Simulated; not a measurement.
# Si: a two-dimensional strain map

Aim: for Si, map the energy over biaxial and axial strain.

Program: an electronic-structure code. Level of theory: DFT PBEsol, scalar-relativistic, plane waves, PAW. These are calculated values, not measurements.

### 1 The starting structure

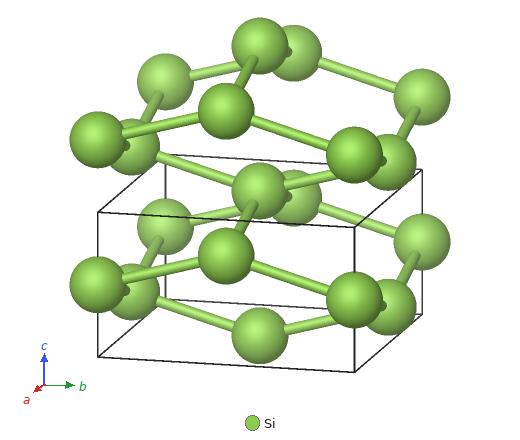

The starting structure, seen slightly off an axis (silicon green). 1×1×2 cells are drawn. Atoms on the faces are drawn again on the opposite ones. The cell drawn here is the conventional one.

As a file:

```xyz
2
Lattice="-2.3714 2.3714 1.3293 2.3714 -2.3714 1.3293 2.3714 2.3714 -1.3293" Properties=species:S:1:pos:R:3 pbc="T T T"
Si    2.3714    0.0000    0.6646
Si    0.0000    0.0000    1.3293
```

The structure comes from the Materials Project (structure only).

### 2 Quick check of gap, pressure and forces

Contents of input.yaml:

```yaml
crystal:
  lattice:
    - [-2.3713723045, 2.3713723045, 1.3292653899]
    - [2.3713723045, -2.3713723045, 1.3292653899]
    - [2.3713723045, 2.3713723045, -1.3292653899]
  atoms:
    - { symbol: Si, position: [0.25, 0.75, 0.5] }
    - { symbol: Si, position: [0.5, 0.5, 0.0] }
basis:
  ecutwfc: 420
kpoints:
  mp_grid: { grid: [8, 8, 8] }
hamiltonian:
  xc: pbesol
scf:
  occupations: { method: gaussian, width: 0.1 }
output:
  forces: true
  stress: true
  eigenvalues: true
```

The program printed, cut to the lines that bear on the results:

```text
Warning: RAYON_NUM_THREADS=1 ignored (pool sized by the plan → 1); use --threads N
[...]
Pseudopotentials: kind: paw
Pseudopotential: Si, paw, valence charge 4, recommended cutoff 420 eV (normal), Si.paw
Functional definition: PBEsol
[...]
Crystal: 2 atoms, lattice volume = 29.900 Å³
Basis set: ecut = 420 eV, 581 PW (Γ), exchange–correlation on 50×50×50 points (8 copies of the dense FFT grid, shifted against one another)
Bands: 8, of which v1, the nominal top of the filled ones, is band 4 counted from 1 (3 counted from 0)
Symmetry: 16 space group operations
Space group: I41/amd (ITA 141), of the structure as read, at distance tolerance 3.1e-5 Å
k-points: 59 of 512
[...]
SCF iter   1: F=—  HF=-1242.606333 eV  |F-HF|=—  |Δ(HF+E_count)|=         —  Δρ=2.27e-3  dr2=7.91e-4  ethr=1.77e-3  ⟨swp⟩=5.1  Hψ=3784  notcnv=0
[...]
SCF iter   6: F=-1242.606370 eV  HF=-1242.606370 eV  |F-HF|=5.46e-12  |Δ(HF+E_count)|=  4.87e-11  Δρ=2.36e-7  dr2=1.29e-11  ethr=2.29e-12  ⟨swp⟩=1.2  Hψ=1457  notcnv=0
[...]
SCF converged after 6 iterations
Free energy (F): -1242.606370 eV
[...]
E sigma→0 (E₀):  -1242.603187 eV
Entropy (-TS):   -0.006365 eV (-3.183 meV/atom)
Fermi energy:    9.921538 eV
[...]
--- Forces (eV/Å), atoms counted from 1 ---
  atom   1  Si     0.00000000    -0.00000000     0.00000000
  atom   2  Si     0.00000000    -0.00000000     0.00000000
[...]
--- Stress (GPa, compression-positive) ---
        0.755436       0.000000       0.000000
        0.000000       0.755436       0.000000
        0.000000       0.000000       1.226214
  P = ⅓ Tr σ = 0.9124 GPa (9.124 kbar)
--- Band table (eV; the first three rows and the last of 59) ---
  k-point 0: bands = ["-4.0310", "7.4358", "7.4358", "8.1462", "11.3689", "17.4211", "18.9942", "18.9973"]
[...]
```

Wall time 0.71 s (1 thread of an x86-64 CPU, shared host); peak memory 0.3 GiB.

The cell is taken as given, not relaxed at this level.

### 3 The undisturbed cell

input.yaml: that of step 2 with these lines changed.

```diff
@@ -11,3 +11,3 @@
 kpoints:
-  mp_grid: { grid: [8, 8, 8] }
+  mp_grid: { grid: [20, 20, 20] }
 hamiltonian:
@@ -15,3 +15,3 @@
 scf:
-  occupations: { method: gaussian, width: 0.1 }
+  occupations: { method: gaussian, width: 0.15 }
 output:
```

The program printed, cut to the lines that bear on the results:

```text
Warning: RAYON_NUM_THREADS=1 ignored (pool sized by the plan → 1); use --threads N
[...]
Pseudopotentials: kind: paw
Pseudopotential: Si, paw, valence charge 4, recommended cutoff 420 eV (normal), Si.paw
Functional definition: PBEsol
[...]
Crystal: 2 atoms, lattice volume = 29.900 Å³
Basis set: ecut = 420 eV, 581 PW (Γ), exchange–correlation on 50×50×50 points (8 copies of the dense FFT grid, shifted against one another)
Bands: 8, of which v1, the nominal top of the filled ones, is band 4 counted from 1 (3 counted from 0)
Symmetry: 16 space group operations
Space group: I41/amd (ITA 141), of the structure as read, at distance tolerance 3.1e-5 Å
k-points: 641 of 8000
[...]
SCF iter   1: F=—  HF=-1242.614804 eV  |F-HF|=—  |Δ(HF+E_count)|=         —  Δρ=2.15e-3  dr2=6.86e-4  ethr=1.77e-3  ⟨swp⟩=5.0  Hψ=40161  notcnv=0
[...]
SCF iter   6: F=-1242.614831 eV  HF=-1242.614831 eV  |F-HF|=2.02e-11  |Δ(HF+E_count)|=  4.33e-10  Δρ=3.75e-7  dr2=4.05e-11  ethr=1.76e-11  ⟨swp⟩=1.4  Hψ=16515  notcnv=0
[...]
SCF converged after 6 iterations
Free energy (F): -1242.614831 eV
[...]
E sigma→0 (E₀):  -1242.610735 eV
Entropy (-TS):   -0.008193 eV (-4.096 meV/atom)
Fermi energy:    9.887634 eV
[...]
--- Forces (eV/Å), atoms counted from 1 ---
  atom   1  Si     0.00000000    -0.00000000     0.00000000
  atom   2  Si    -0.00000000     0.00000000     0.00000000
[...]
--- Stress (GPa, compression-positive) ---
        1.465394      -0.000000       0.000000
       -0.000000       1.465394       0.000000
       -0.000000      -0.000000      -0.799397
  P = ⅓ Tr σ = 0.7105 GPa (7.105 kbar)
--- Band table (eV; the first three rows and the last of 641) ---
  k-point 0: bands = ["-4.0311", "7.4362", "7.4362", "8.1443", "11.3702", "17.4213", "18.9930", "18.9975"]
[...]
```

Run time: 5.6 s. Hardware: 1 thread of an x86-64 CPU, shared host; peak memory 0.49 GiB.

Reference values: F = -1242.6148 eV; pressure 0.71 GPa; largest force 0.000 eV/Å; gap on the mesh none (metal).

### 4 Next: a two-dimensional strain map

The cell is strained by p along both x and y and by q along z, with fractional coordinates fixed.

### 5 Point p = -0.080, q = -0.080

input.yaml: that of step 3 with these lines changed.

```diff
@@ -2,5 +2,5 @@
   lattice:
-    - [-2.3713723045, 2.3713723045, 1.3292653899]
-    - [2.3713723045, -2.3713723045, 1.3292653899]
-    - [2.3713723045, 2.3713723045, -1.3292653899]
+    - [-2.1816625201, 2.1816625201, 1.2229241587]
+    - [2.1816625201, -2.1816625201, 1.2229241587]
+    - [2.1816625201, 2.1816625201, -1.2229241587]
   atoms:
```

The program printed, cut to the lines that bear on the results:

```text
Warning: RAYON_NUM_THREADS=1 ignored (pool sized by the plan → 1); use --threads N
[...]
Pseudopotentials: kind: paw
Pseudopotential: Si, paw, valence charge 4, recommended cutoff 420 eV (normal), Si.paw
Functional definition: PBEsol
[...]
Crystal: 2 atoms, lattice volume = 23.283 Å³
Basis set: ecut = 420 eV, 461 PW (Γ), exchange–correlation on 48×48×48 points (8 copies of the dense FFT grid, shifted against one another)
Bands: 8, of which v1, the nominal top of the filled ones, is band 4 counted from 1 (3 counted from 0)
Symmetry: 16 space group operations
Space group: I41/amd (ITA 141), of the structure as read, at distance tolerance 2.9e-5 Å
k-points: 641 of 8000
[...]
SCF iter   1: F=—  HF=-1241.735598 eV  |F-HF|=—  |Δ(HF+E_count)|=         —  Δρ=3.02e-3  dr2=1.12e-3  ethr=1.77e-3  ⟨swp⟩=5.1  Hψ=40612  notcnv=0
[...]
SCF iter   6: F=-1241.735309 eV  HF=-1241.735309 eV  |F-HF|=6.82e-13  |Δ(HF+E_count)|=  8.78e-11  Δρ=8.76e-8  dr2=5.96e-13  ethr=1.00e-12  ⟨swp⟩=1.5  Hψ=16693  notcnv=0
[...]
SCF converged after 6 iterations
Free energy (F): -1241.735309 eV
[...]
E sigma→0 (E₀):  -1241.731770 eV
Entropy (-TS):   -0.007079 eV (-3.540 meV/atom)
Fermi energy:    13.585167 eV
[...]
--- Forces (eV/Å), atoms counted from 1 ---
  atom   1  Si     0.00000000    -0.00000000     0.00000000
  atom   2  Si     0.00000000    -0.00000000     0.00000000
[...]
--- Stress (GPa, compression-positive) ---
       56.253499       0.000000       0.000000
        0.000000      56.253499       0.000000
       -0.000000       0.000000      42.918558
  P = ⅓ Tr σ = 51.8085 GPa (518.085 kbar)
--- Band table (eV; the first three rows and the last of 641) ---
  k-point 0: bands = ["-2.7495", "10.6172", "10.6172", "12.7300", "13.8833", "21.9268", "24.4763", "25.0322"]
[...]
```

Run time: 4.9 s. Hardware: 1 thread of an x86-64 CPU, shared host; peak memory 0.47 GiB.

### 6 Point p = -0.080, q = 0.000

input.yaml: that of step 5 with these lines changed.

```diff
@@ -2,5 +2,5 @@
   lattice:
-    - [-2.1816625201, 2.1816625201, 1.2229241587]
-    - [2.1816625201, -2.1816625201, 1.2229241587]
-    - [2.1816625201, 2.1816625201, -1.2229241587]
+    - [-2.1816625201, 2.1816625201, 1.3292653899]
+    - [2.1816625201, -2.1816625201, 1.3292653899]
+    - [2.1816625201, 2.1816625201, -1.3292653899]
   atoms:
```

The program printed, cut to the lines that bear on the results:

```text
[...]
SCF converged after 6 iterations
Free energy (F): -1242.090311 eV
[...]
E sigma→0 (E₀):  -1242.087420 eV
Entropy (-TS):   -0.005781 eV (-2.890 meV/atom)
Fermi energy:    12.225870 eV
[...]
--- Forces (eV/Å), atoms counted from 1 ---
  atom   1  Si     0.00000000    -0.00000000     0.00000000
  atom   2  Si    -0.00000000    -0.00000000    -0.00000000
[...]
--- Stress (GPa, compression-positive) ---
       42.111706       0.000000       0.000000
        0.000000      42.111706      -0.000000
        0.000000      -0.000000      15.944503
  P = ⅓ Tr σ = 33.3893 GPa (333.893 kbar)
--- Band table (eV; the first three rows and the last of 641) ---
  k-point 0: bands = ["-3.2222", "10.0300", "10.0300", "12.4991", "13.3362", "19.6955", "21.2111", "22.6533"]
[...]
```

Run time: 6.3 s. Hardware: 1 thread of an x86-64 CPU, shared host; peak memory 0.48 GiB.

### 7 At p = -0.080, q = 0.080

input.yaml: that of step 6 with these lines changed.

```diff
@@ -2,5 +2,5 @@
   lattice:
-    - [-2.1816625201, 2.1816625201, 1.3292653899]
-    - [2.1816625201, -2.1816625201, 1.3292653899]
-    - [2.1816625201, 2.1816625201, -1.3292653899]
+    - [-2.1816625201, 2.1816625201, 1.4356066211]
+    - [2.1816625201, -2.1816625201, 1.4356066211]
+    - [2.1816625201, 2.1816625201, -1.4356066211]
   atoms:
```

The program printed, cut to the lines that bear on the results:

```text
[...]
SCF converged after 6 iterations
Free energy (F): -1242.205307 eV
[...]
E sigma→0 (E₀):  -1242.201890 eV
Entropy (-TS):   -0.006834 eV (-3.417 meV/atom)
Fermi energy:    11.008372 eV
[...]
--- Forces (eV/Å), atoms counted from 1 ---
  atom   1  Si     0.00000000     0.00000000     0.00000000
  atom   2  Si    -0.00000000     0.00000000    -0.00000000
[...]
--- Stress (GPa, compression-positive) ---
       30.771759       0.000000       0.000000
        0.000000      30.771759      -0.000000
        0.000000      -0.000000       4.543009
  P = ⅓ Tr σ = 22.0288 GPa (220.288 kbar)
--- Band table (eV; the first three rows and the last of 641) ---
  k-point 0: bands = ["-3.6552", "9.4276", "9.4276", "12.2392", "12.8583", "17.0801", "18.0516", "19.9896"]
[...]
```

It took 6.2 s on 1 thread of an x86-64 CPU, shared host; peak memory 0.49 GiB.

### 8 p = 0.000, q = -0.080

input.yaml: that of step 7 with these lines changed.

```diff
@@ -2,5 +2,5 @@
   lattice:
-    - [-2.1816625201, 2.1816625201, 1.4356066211]
-    - [2.1816625201, -2.1816625201, 1.4356066211]
-    - [2.1816625201, 2.1816625201, -1.4356066211]
+    - [-2.3713723045, 2.3713723045, 1.2229241587]
+    - [2.3713723045, -2.3713723045, 1.2229241587]
+    - [2.3713723045, 2.3713723045, -1.2229241587]
   atoms:
```

The program printed, cut to the lines that bear on the results:

```text
[...]
SCF converged after 6 iterations
Free energy (F): -1242.499608 eV
[...]
E sigma→0 (E₀):  -1242.495702 eV
Entropy (-TS):   -0.007812 eV (-3.906 meV/atom)
Fermi energy:    11.001375 eV
[...]
--- Forces (eV/Å), atoms counted from 1 ---
  atom   1  Si     0.00000000     0.00000000     0.00000000
  atom   2  Si    -0.00000000    -0.00000000    -0.00000000
[...]
--- Stress (GPa, compression-positive) ---
        9.032611       0.000000       0.000000
        0.000000       9.032611       0.000000
        0.000000      -0.000000      19.036464
  P = ⅓ Tr σ = 12.3672 GPa (123.672 kbar)
--- Band table (eV; the first three rows and the last of 641) ---
  k-point 0: bands = ["-3.6583", "7.8975", "7.8975", "8.2986", "11.8636", "18.8130", "20.0085", "20.0085"]
[...]
```

Run time: 4.7 s. Hardware: 1 thread of an x86-64 CPU, shared host; peak memory 0.49 GiB.

### 9 At p = 0.000, q = 0.080

input.yaml: that of step 8 with these lines changed.

```diff
@@ -2,5 +2,5 @@
   lattice:
-    - [-2.3713723045, 2.3713723045, 1.2229241587]
-    - [2.3713723045, -2.3713723045, 1.2229241587]
-    - [2.3713723045, 2.3713723045, -1.2229241587]
+    - [-2.3713723045, 2.3713723045, 1.4356066211]
+    - [2.3713723045, -2.3713723045, 1.4356066211]
+    - [2.3713723045, 2.3713723045, -1.4356066211]
   atoms:
```

The program printed, cut to the lines that bear on the results:

```text
Warning: RAYON_NUM_THREADS=1 ignored (pool sized by the plan → 1); use --threads N
[...]
Pseudopotentials: kind: paw
Pseudopotential: Si, paw, valence charge 4, recommended cutoff 420 eV (normal), Si.paw
Functional definition: PBEsol
[...]
Crystal: 2 atoms, lattice volume = 32.292 Å³
Basis set: ecut = 420 eV, 613 PW (Γ), exchange–correlation on 50×50×50 points (8 copies of the dense FFT grid, shifted against one another)
Bands: 8, of which v1, the nominal top of the filled ones, is band 4 counted from 1 (3 counted from 0)
Symmetry: 16 space group operations
Space group: I41/amd (ITA 141), of the structure as read, at distance tolerance 3.2e-5 Å
k-points: 641 of 8000
[...]
SCF iter   1: F=—  HF=-1242.533236 eV  |F-HF|=—  |Δ(HF+E_count)|=         —  Δρ=2.65e-3  dr2=1.67e-3  ethr=1.77e-3  ⟨swp⟩=5.0  Hψ=40359  notcnv=0
[...]
SCF iter   6: F=-1242.533036 eV  HF=-1242.533036 eV  |F-HF|=5.21e-11  |Δ(HF+E_count)|=   2.33e-9  Δρ=6.01e-7  dr2=1.13e-10  ethr=8.84e-11  ⟨swp⟩=1.7  Hψ=16907  notcnv=0
[...]
SCF converged after 6 iterations
Free energy (F): -1242.533036 eV
[...]
E sigma→0 (E₀):  -1242.529014 eV
Entropy (-TS):   -0.008044 eV (-4.022 meV/atom)
Fermi energy:    8.855455 eV
[...]
--- Forces (eV/Å), atoms counted from 1 ---
  atom   1  Si    -0.00000000     0.00000000     0.00000000
  atom   2  Si    -0.00000000     0.00000000     0.00000000
[...]
--- Stress (GPa, compression-positive) ---
       -3.974931       0.000000      -0.000000
        0.000000      -3.974931       0.000000
        0.000000       0.000000      -8.709335
  P = ⅓ Tr σ = -5.5531 GPa (-55.531 kbar)
--- Band table (eV; the first three rows and the last of 641) ---
  k-point 0: bands = ["-4.3812", "6.9690", "6.9690", "7.9323", "10.9389", "15.1545", "15.9422", "17.4609"]
[...]
```

Run time: 5.5 s. Hardware: 1 thread of an x86-64 CPU, shared host; peak memory 0.51 GiB.

### 10 At p = 0.080, q = -0.080

input.yaml: that of step 9 with these lines changed.

```diff
@@ -2,5 +2,5 @@
   lattice:
-    - [-2.3713723045, 2.3713723045, 1.4356066211]
-    - [2.3713723045, -2.3713723045, 1.4356066211]
-    - [2.3713723045, 2.3713723045, -1.4356066211]
+    - [-2.5610820889, 2.5610820889, 1.2229241587]
+    - [2.5610820889, -2.5610820889, 1.2229241587]
+    - [2.5610820889, 2.5610820889, -1.2229241587]
   atoms:
```

The program printed, cut to the lines that bear on the results:

```text
[...]
SCF converged after 6 iterations
Free energy (F): -1242.422181 eV
[...]
E sigma→0 (E₀):  -1242.417074 eV
Entropy (-TS):   -0.010214 eV (-5.107 meV/atom)
Fermi energy:    8.896048 eV
[...]
--- Forces (eV/Å), atoms counted from 1 ---
  atom   1  Si     0.00000000    -0.00000000     0.00000000
  atom   2  Si    -0.00000000    -0.00000000     0.00000000
[...]
--- Stress (GPa, compression-positive) ---
      -10.343685      -0.000000       0.000000
       -0.000000     -10.343685       0.000000
        0.000000       0.000000       6.528900
  P = ⅓ Tr σ = -4.7195 GPa (-47.195 kbar)
--- Band table (eV; the first three rows and the last of 641) ---
  k-point 0: bands = ["-4.4111", "4.7076", "5.8210", "5.8210", "10.2391", "15.7773", "15.7773", "16.1143"]
[...]
```

It took 5.3 s on 1 thread of an x86-64 CPU, shared host; peak memory 0.52 GiB.

### 11 p = 0.080, q = 0.000

input.yaml: that of step 10 with these lines changed.

```diff
@@ -2,5 +2,5 @@
   lattice:
-    - [-2.5610820889, 2.5610820889, 1.2229241587]
-    - [2.5610820889, -2.5610820889, 1.2229241587]
-    - [2.5610820889, 2.5610820889, -1.2229241587]
+    - [-2.5610820889, 2.5610820889, 1.3292653899]
+    - [2.5610820889, -2.5610820889, 1.3292653899]
+    - [2.5610820889, 2.5610820889, -1.3292653899]
   atoms:
```

The program printed, cut to the lines that bear on the results:

```text
Warning: RAYON_NUM_THREADS=1 ignored (pool sized by the plan → 1); use --threads N
[...]
Pseudopotentials: kind: paw
Pseudopotential: Si, paw, valence charge 4, recommended cutoff 420 eV (normal), Si.paw
Functional definition: PBEsol
[...]
Crystal: 2 atoms, lattice volume = 34.875 Å³
Basis set: ecut = 420 eV, 693 PW (Γ), exchange–correlation on 54×54×54 points (8 copies of the dense FFT grid, shifted against one another)
Bands: 8, of which v1, the nominal top of the filled ones, is band 4 counted from 1 (3 counted from 0)
Symmetry: 16 space group operations
Space group: I41/amd (ITA 141), of the structure as read, at distance tolerance 3.3e-5 Å
k-points: 641 of 8000
[...]
SCF iter   1: F=—  HF=-1242.382184 eV  |F-HF|=—  |Δ(HF+E_count)|=         —  Δρ=2.34e-3  dr2=1.43e-3  ethr=1.77e-3  ⟨swp⟩=5.1  Hψ=40504  notcnv=0
[...]
SCF iter   6: F=-1242.382004 eV  HF=-1242.382004 eV  |F-HF|=1.13e-10  |Δ(HF+E_count)|=   1.02e-9  Δρ=7.86e-7  dr2=2.25e-10  ethr=4.17e-11  ⟨swp⟩=1.2  Hψ=15994  notcnv=0
[...]
SCF converged after 6 iterations
Free energy (F): -1242.382004 eV
[...]
E sigma→0 (E₀):  -1242.377837 eV
Entropy (-TS):   -0.008336 eV (-4.168 meV/atom)
Fermi energy:    7.907653 eV
[...]
--- Forces (eV/Å), atoms counted from 1 ---
  atom   1  Si     0.00000000     0.00000000     0.00000000
  atom   2  Si     0.00000000     0.00000000     0.00000000
[...]
--- Stress (GPa, compression-positive) ---
      -13.615318       0.000000      -0.000000
        0.000000     -13.615318      -0.000000
        0.000000       0.000000      -9.594740
  P = ⅓ Tr σ = -12.2751 GPa (-122.751 kbar)
--- Band table (eV; the first three rows and the last of 641) ---
  k-point 0: bands = ["-4.6941", "4.6286", "5.4530", "5.4530", "9.7918", "15.1962", "15.1962", "15.3328"]
[...]
```

Wall time 5.6 s (1 thread of an x86-64 CPU, shared host); peak memory 0.53 GiB.

### 12 p = 0.080, q = 0.080

input.yaml: that of step 11 with these lines changed.

```diff
@@ -2,5 +2,5 @@
   lattice:
-    - [-2.5610820889, 2.5610820889, 1.3292653899]
-    - [2.5610820889, -2.5610820889, 1.3292653899]
-    - [2.5610820889, 2.5610820889, -1.3292653899]
+    - [-2.5610820889, 2.5610820889, 1.4356066211]
+    - [2.5610820889, -2.5610820889, 1.4356066211]
+    - [2.5610820889, 2.5610820889, -1.4356066211]
   atoms:
```

The program printed, cut to the lines that bear on the results:

```text
Warning: RAYON_NUM_THREADS=1 ignored (pool sized by the plan → 1); use --threads N
[...]
Pseudopotentials: kind: paw
Pseudopotential: Si, paw, valence charge 4, recommended cutoff 420 eV (normal), Si.paw
Functional definition: PBEsol
[...]
Crystal: 2 atoms, lattice volume = 37.665 Å³
Basis set: ecut = 420 eV, 741 PW (Γ), exchange–correlation on 54×54×54 points (8 copies of the dense FFT grid, shifted against one another)
Bands: 8, of which v1, the nominal top of the filled ones, is band 4 counted from 1 (3 counted from 0)
Symmetry: 16 space group operations
Space group: I41/amd (ITA 141), of the structure as read, at distance tolerance 3.4e-5 Å
k-points: 641 of 8000
[...]
SCF iter   1: F=—  HF=-1242.162074 eV  |F-HF|=—  |Δ(HF+E_count)|=         —  Δρ=2.72e-3  dr2=2.46e-3  ethr=1.77e-3  ⟨swp⟩=5.2  Hψ=40588  notcnv=0
[...]
SCF iter   6: F=-1242.161569 eV  HF=-1242.161569 eV  |F-HF|=1.63e-10  |Δ(HF+E_count)|=   6.52e-9  Δρ=9.37e-7  dr2=3.48e-10  ethr=2.13e-10  ⟨swp⟩=1.5  Hψ=16445  notcnv=0
[...]
SCF converged after 6 iterations
Free energy (F): -1242.161569 eV
[...]
E sigma→0 (E₀):  -1242.156622 eV
Entropy (-TS):   -0.009892 eV (-4.946 meV/atom)
Fermi energy:    7.041616 eV
[...]
--- Forces (eV/Å), atoms counted from 1 ---
  atom   1  Si     0.00000000     0.00000000     0.00000000
  atom   2  Si     0.00000000     0.00000000     0.00000000
[...]
--- Stress (GPa, compression-positive) ---
      -15.881183       0.000000       0.000000
        0.000000     -15.881183       0.000000
        0.000000       0.000000     -14.503098
  P = ⅓ Tr σ = -15.4218 GPa (-154.218 kbar)
--- Band table (eV; the first three rows and the last of 641) ---
  k-point 0: bands = ["-4.9698", "4.4787", "5.0816", "5.0816", "9.3995", "13.5553", "14.2237", "14.3830"]
[...]
```

Wall time 5.9 s (1 thread of an x86-64 CPU, shared host); peak memory 0.54 GiB.

### 13 Point p = -0.080, q = -0.040

input.yaml: that of step 12 with these lines changed.

```diff
@@ -2,5 +2,5 @@
   lattice:
-    - [-2.5610820889, 2.5610820889, 1.4356066211]
-    - [2.5610820889, -2.5610820889, 1.4356066211]
-    - [2.5610820889, 2.5610820889, -1.4356066211]
+    - [-2.1816625201, 2.1816625201, 1.2760947743]
+    - [2.1816625201, -2.1816625201, 1.2760947743]
+    - [2.1816625201, 2.1816625201, -1.2760947743]
   atoms:
```

The program printed, cut to the lines that bear on the results:

```text
[...]
SCF converged after 6 iterations
Free energy (F): -1241.954023 eV
[...]
E sigma→0 (E₀):  -1241.950934 eV
Entropy (-TS):   -0.006177 eV (-3.089 meV/atom)
Fermi energy:    12.899482 eV
[...]
--- Forces (eV/Å), atoms counted from 1 ---
  atom   1  Si    -0.00000000    -0.00000000     0.00000000
  atom   2  Si    -0.00000000    -0.00000000    -0.00000000
[...]
--- Stress (GPa, compression-positive) ---
       48.258636       0.000000       0.000000
        0.000000      48.258636      -0.000000
        0.000000      -0.000000      27.663012
  P = ⅓ Tr σ = 41.3934 GPa (413.934 kbar)
--- Band table (eV; the first three rows and the last of 641) ---
  k-point 0: bands = ["-2.9916", "10.3251", "10.3251", "12.6139", "13.6013", "20.9396", "23.1263", "23.7955"]
[...]
```

Run time: 4.2 s. Hardware: 1 thread of an x86-64 CPU, shared host; peak memory 0.48 GiB.

(Continued in part 2 of 2.)
